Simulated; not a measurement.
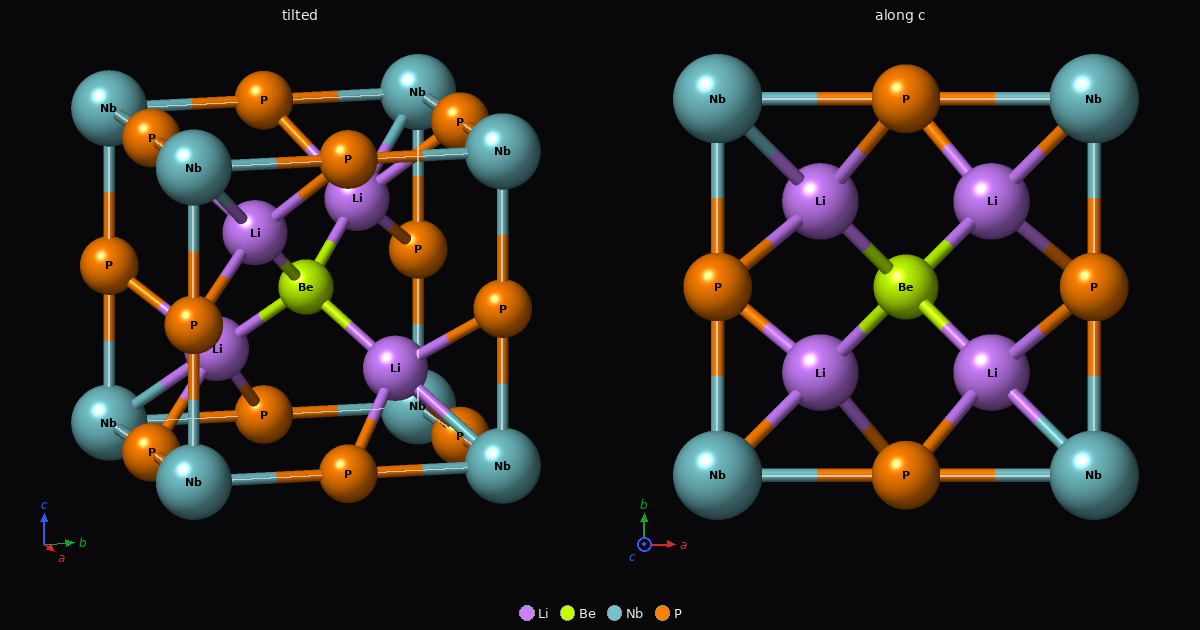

The crystal in a ball-and-stick representation, seen slightly off an axis and along the c axis. Lines trace the edges of the conventional unit cell. Cell: a = 5.44 Å, b = 5.44 Å, c = 5.44 Å, α = 90.00°, β = 90.00°, γ = 90.00°.

The initial geometry was a structure type filled with these elements by a generator (whether the compound takes this form wasn't checked). Earlier steps of the study may have refined or changed the cell and positions. It was run through an electronic-structure code as a DFT input.

### Notes on the structure:

The structure is one of Li$_{4}$BeNbP$_{3}$. Space group P-43m (No. 215), lattice primitive cubic. Counting shared atoms by their share gives 4 Li, 1 Be, 1 Nb, 3 P, or 9 atoms. The coordination shell of Li holds three P, one Be and one Nb (about 2.4 Å to P, 2.1 Å to Be, 2.6 Å to Nb). Each Be atom has four Li in a tetrahedral arrangement at about 2.1 Å around it. Each Nb atom is coordinated by six P and four Li (about 2.7 Å to P, 2.6 Å to Li). P bonds to four Li and two Nb (about 2.4 Å to Li, 2.7 Å to Nb). The bonds build a three-dimensional framework.

Theory: DFT PBE, scalar-relativistic, plane waves, PAW. Numerical settings: an energy cutoff of 420 eV, an 8×8×8 grid in reciprocal space, Gaussian smearing of 0.1 eV, no spin polarisation.

### Is it conducting or gapped at this level?

A metal: bands cross the Fermi level.

### How charged are the atoms, by the Bader scheme?

Li +0.81 e; Be -0.43 e; Nb +1.23 e; P -1.35 e.

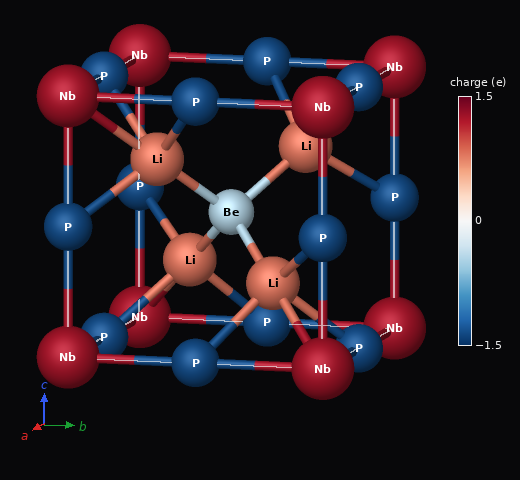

The atoms coloured by those charges. The run's cell of 9 atoms is drawn.

### Is the structure relaxed at this level of theory?

Yes. All forces vanish to within 0.01 eV/Å. The pressure is 0.0 GPa, close to zero.

Timing: the PBE single point behind this (9 atoms in its input) took 3.9 min on one thread of Intel Xeon Platinum 8488C (Sapphire Rapids), with a peak memory of 0.7 GiB. The command was `dft run input.yaml --threads 1 --pin off --max-ram 2048MiB --backend cpu --events-out ev --progress --plain --runs-dir out`. The host was shared with other jobs. The program was a development build.
